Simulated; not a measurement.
# Phonon branches of BiPd

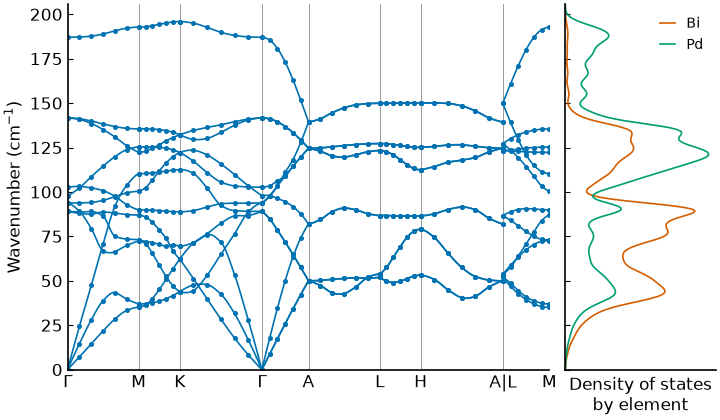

Sobolevskite (BiPd), hexagonal, space group P6₃/mmc (No. 194); a = 4.258 Å and c = 5.624 Å. Frequencies computed with PBEsol by density-functional perturbation theory on 3 × 3 × 2 wavevectors (a plane-wave cutoff of 420 eV and 9 × 9 × 6 k-points), at the computed lattice constants. The density of states is smoothed a little. Dots mark the points of the path between which the lines are smooth curves.

The top of the dispersion is 196 cm⁻¹, reached at K. In the lowest 30 % of the frequency range Bi has 67 % of the density of states, in the highest quarter Pd has 92 %. Next to Γ, towards M, the slopes of the three acoustic branches are 1.0, 1.9 and 3.2 km/s; these are the speeds of sound in that direction. At 300 K the thermal energy kT corresponds to 209 cm⁻¹; the harmonic heat capacity then reaches 98 % of the classical 3R per mole of atoms. The zero-point energy comes to 18.1 meV per atom.

Measured cost: 42 s on 1 × NVIDIA GB200 (shared by up to 2 runs) with 16 threads of Arm Neoverse V2, shared host (DFPT phonons and electron-phonon coupling, PBEsol, BiPd, 4 atoms, k-mesh 9×9×6, cutoff 420 eV, q-mesh 3×3×2, dense mesh 12×12×8).
